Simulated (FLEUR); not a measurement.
**Energy of C along an even scaling of the cell**

System: C (P6₃/mmc, 4 atoms in the cell).
Method: Kohn-Sham DFT of a periodic cell, r2SCAN, all-electron, no spin polarisation (FLEUR MaX-R8.1 (later development tree)).

The 5 runs differ only in the geometry, by an even scaling of the cell at fixed fractional positions. The structure derives from an entry of the Crystallography Open Database.

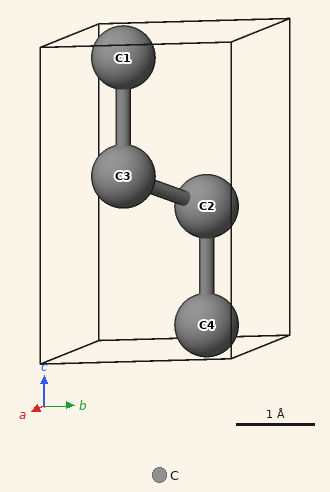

Figure 1. The structure of run 3 (ball-and-stick view of the cell of the calculation, seen slightly off an axis; atoms are numbered from 1 in the order of the input).

### Input of run 3
```
<?xml version="1.0" encoding="UTF-8" standalone="no"?>
<fleurInput fleurInputVersion="0.39">
   <comment>
      C                                                                                                   
   </comment>
   <calculationSetup>
      <cutoffs Kmax="5.5" Gmax="17.0" GmaxXC="17.0" numbands="0"/>
      <scfLoop itmax="60" minDistance="0.00001" maxIterBroyd="15" imix="Anderson" alpha="0.05" precondParam="0.0" spinf="2.0" sdNocoIR="T"/>
      <coreElectrons ctail="F" frcor="F" kcrel="0" coretail_lmax="0"/>
      <xcFunctional name="LibXC" relativisticCorrections="F">
         <LibXCName exchange="mgga_x_r2scan" correlation="mgga_c_r2scan"/>
         <AuxGGA exchange="117" correlation="130"/>
      </xcFunctional>
      <magnetism jspins="1"/>
      <soc l_soc="F" theta="0.0" phi="0.0" spav="F"/>
      <expertModes spex="0" secvar="F"/>
      <geometryOptimization l_f="F" forcealpha="1.0" forcemix="BFGS" epsdisp="0.00001" epsforce="0.00001"/>
      <ldaU l_linMix="F" mixParam="0.05" spinf="1.0"/>
   </calculationSetup>
   <cell>
      <bzIntegration valenceElectrons="16.0" mode="hist" fermiSmearingEnergy="0.00183747">
         <kPointListSelection listName="default-1"/>
         <!-- k-points included here -->
         <xi:include xmlns:xi="http://www.w3.org/2001/XInclude" href="kpts.xml"> </xi:include>
      </bzIntegration>
      <!-- symmetry operations included here -->
      <xi:include xmlns:xi="http://www.w3.org/2001/XInclude" href="sym.xml"> </xi:include>
      <bulkLattice scale="1.0000000000">
         <bravaisMatrix>
            <row-1>    4.7660782588536597     0.0000000000000000     0.0000000000000000</row-1>
            <row-2>   -2.3830391294268298     4.1275448486208255     0.0000000000000000</row-2>
            <row-3>    0.0000000000000000     0.0000000000000000     7.7830260167775593</row-3>
         </bravaisMatrix>
      </bulkLattice>
   </cell>
   <atomSpecies>
      <species name="Carbon (C)" element="C" atomicNumber="6">
         <mtSphere radius="1.31" gridPoints="447" logIncrement="0.023"/>
         <atomicCutoffs lmax="8" lnonsphr="6"/>
         <electronConfig flipSpins="F">
            <coreConfig>(1s1/2)</coreConfig>
            <valenceConfig>(2s1/2) (2p1/2) (2p3/2)</valenceConfig>
            <stateOccupation state="(2p1/2)" spinUp="0.333333" spinDown="0.333333"/>
            <stateOccupation state="(2p3/2)" spinUp="0.666667" spinDown="0.666667"/>
         </electronConfig>
         <energyParameters s="2" p="2" d="3" f="4"/>
         <lo type="SCLO" l="0" n="2" eDeriv="2"/>
         <lo type="SCLO" l="1" n="2" eDeriv="2"/>
         <lo type="SCLO" l="2" n="3" eDeriv="2"/>
      </species>
   </atomSpecies>
   <atomGroups>
      <atomGroup species="Carbon (C)">
         <relPos label="                   1">-1.000/3.000 1.000/3.000 -1.000/16.000</relPos>
         <relPos label="                   2">1.000/3.000 -1.000/3.000 7.000/16.000</relPos>
         <relPos label="                   3">-1.000/3.000 1.000/3.000 -7.000/16.000</relPos>
         <relPos label="                   4">1.000/3.000 -1.000/3.000 1.000/16.000</relPos>
         <force calculate="T" relaxXYZ="TTT"/>
      </atomGroup>
   </atomGroups>
   <output dos="F" band="F" slice="F">
      <checks vchk="F" cdinf="F"/>
      <bandDOS minEnergy="-.5*Htr" maxEnergy="0.5*Htr" sigma="0.015" storeEVData="T"/>
      <vacuumDOS vacdos="F" integ="F" star="F" nstars="0" locx1="0.0" locy1="0.0" locx2="0.0" locy2="0.0" nstm="0" tworkf="0.0"/>
      <unfoldingBand unfoldBand="F" supercellX="1" supercellY="1" supercellZ="1"/>
      <plotting iplot="0" polar="F">
         <plot TwoD="T" vec1="  1.0  0.0  0.0" vec2="  0.0  1.0  0.0" vec3="  0.0  0.0  1.0" zero="  0.0  0.0  0.0" file="plot"/>
      </plotting>
      <chargeDensitySlicing numkpt="0" minEigenval="0.0" maxEigenval="0.0" nnne="0" pallst="F"/>
      <specialOutput eonly="F"/>
      <moessbauerParams electricFieldGradient="T" isomerShift="T" coreHyperfine="T" valenceHyperfine="T"/>
      <magneticCircularDichroism mcd="F" energyLo="-10.0" energyUp="0.0"/>
   </output>
  <!-- We include the file relax.xml here to enable relaxations (see documentation) -->
  <xi:include xmlns:xi="http://www.w3.org/2001/XInclude" href="relax.xml"> <xi:fallback/> </xi:include>
</fleurInput>
```

Command:
```bash
inpgen -f crystal.txt -profile fastHighL; fleur_MPI
```

Run 4 has the same physical settings and fractional positions; its lattice vectors (Å) are:
```
   2.555289    0.000000    0.000000
  -1.277645    2.212945    0.000000
   0.000000    0.000000    4.172798
```

### Results, with one run withheld

```csv
run,volume per atom (Å³),"free energy per atom, from the lowest run given (meV)",gap on the mesh (eV)
1,5.332,29.24,3.44
2,5.445,12.06,3.51
3,5.672,0.00,3.64
4,5.899,?,?
5,6.012,28.18,3.82
```

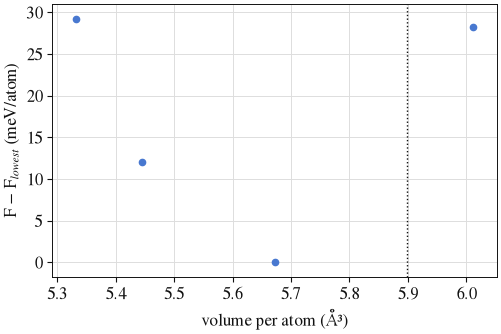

Figure 2. Free energy per atom of the runs given; the dotted line marks run 4.

Fit the runs given and predict run 4.

A quadratic polynomial in V^(−2/3) (the Birch–Murnaghan form), fitted to the 4 runs given, misses them by at most 0.02 meV per atom. With x = V^(−2/3) − 0.31690 Å⁻², it reads F = 0.66436 + 713.11 x + 1.8112e+05 x² (meV per atom). At run 4 it gives 13.45 meV per atom, and the run itself gives 13.38. The fit has its minimum at 5.658 Å³ per atom, where V d²F/dV² gives 452 GPa. Cell shape and fractional positions are held, so this is the stiffness under even scaling; the relaxed bulk modulus wasn't computed. The gap on the mesh goes, without turning, from 3.44 eV in run 1 to 3.82 eV in run 5; run 4 has 3.76 eV. These are gaps of this functional on this mesh, which can miss the band edges; they aren't the measured gap.

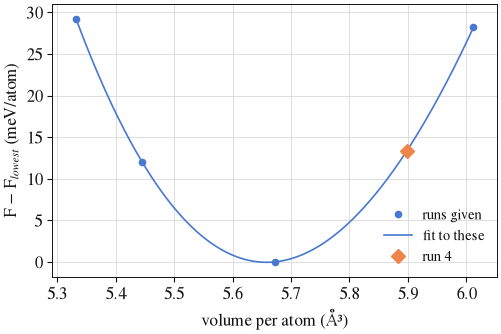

Figure 3. The fit and the withheld run.

### End of the output (run 4)
```
[...]
The functional 'Perdew, Burke & Ernzerhof' is a correlation functional, it belongs to the 'GGA' family and is defined in the reference(s):
[1] J. P. Perdew, K. Burke, and M. Ernzerhof.,  Phys. Rev. Lett. 77, 3865 (1996)
[2] J. P. Perdew, K. Burke, and M. Ernzerhof.,  Phys. Rev. Lett. 78, 1396 (1997)
 Using same functional for VXC and EXC

 Iteration:    10   Distance:       0.00033629 me/bohr^3
The functional 'Hammer, Hansen, and Norskov' is an exchange functional, it belongs to the 'GGA' family and is defined in the reference(s):
[1] B. Hammer, L. B. Hansen, and J. K. Nørskov.,  Phys. Rev. B 59, 7413 (1999)
The functional 'Perdew, Burke & Ernzerhof' is a correlation functional, it belongs to the 'GGA' family and is defined in the reference(s):
[1] J. P. Perdew, K. Burke, and M. Ernzerhof.,  Phys. Rev. Lett. 77, 3865 (1996)
[2] J. P. Perdew, K. Burke, and M. Ernzerhof.,  Phys. Rev. Lett. 78, 1396 (1997)
 Using same functional for VXC and EXC

 Iteration:    11   Distance:       0.00002938 me/bohr^3
The functional 'Hammer, Hansen, and Norskov' is an exchange functional, it belongs to the 'GGA' family and is defined in the reference(s):
[1] B. Hammer, L. B. Hansen, and J. K. Nørskov.,  Phys. Rev. B 59, 7413 (1999)
The functional 'Perdew, Burke & Ernzerhof' is a correlation functional, it belongs to the 'GGA' family and is defined in the reference(s):
[1] J. P. Perdew, K. Burke, and M. Ernzerhof.,  Phys. Rev. Lett. 77, 3865 (1996)
[2] J. P. Perdew, K. Burke, and M. Ernzerhof.,  Phys. Rev. Lett. 78, 1396 (1997)
 Using same functional for VXC and EXC

 Iteration:    12   Distance:       0.00001923 me/bohr^3
The functional 'Hammer, Hansen, and Norskov' is an exchange functional, it belongs to the 'GGA' family and is defined in the reference(s):
[1] B. Hammer, L. B. Hansen, and J. K. Nørskov.,  Phys. Rev. B 59, 7413 (1999)
The functional 'Perdew, Burke & Ernzerhof' is a correlation functional, it belongs to the 'GGA' family and is defined in the reference(s):
[1] J. P. Perdew, K. Burke, and M. Ernzerhof.,  Phys. Rev. Lett. 77, 3865 (1996)
[2] J. P. Perdew, K. Burke, and M. Ernzerhof.,  Phys. Rev. Lett. 78, 1396 (1997)
 Using same functional for VXC and EXC

 Iteration:    13   Distance:       0.00000146 me/bohr^3

 ********************************************************************
 Run finished successfully
 Stop message:
   all done
 ********************************************************************
```

Time and hardware: 5 timed runs behind this (r2SCAN equation of state; inputs of 4 atoms) needed 47 to 57 s of wall time each (median 54 s), on one thread of Arm Neoverse V2. The hosts were shared with other jobs, which can slow a run.
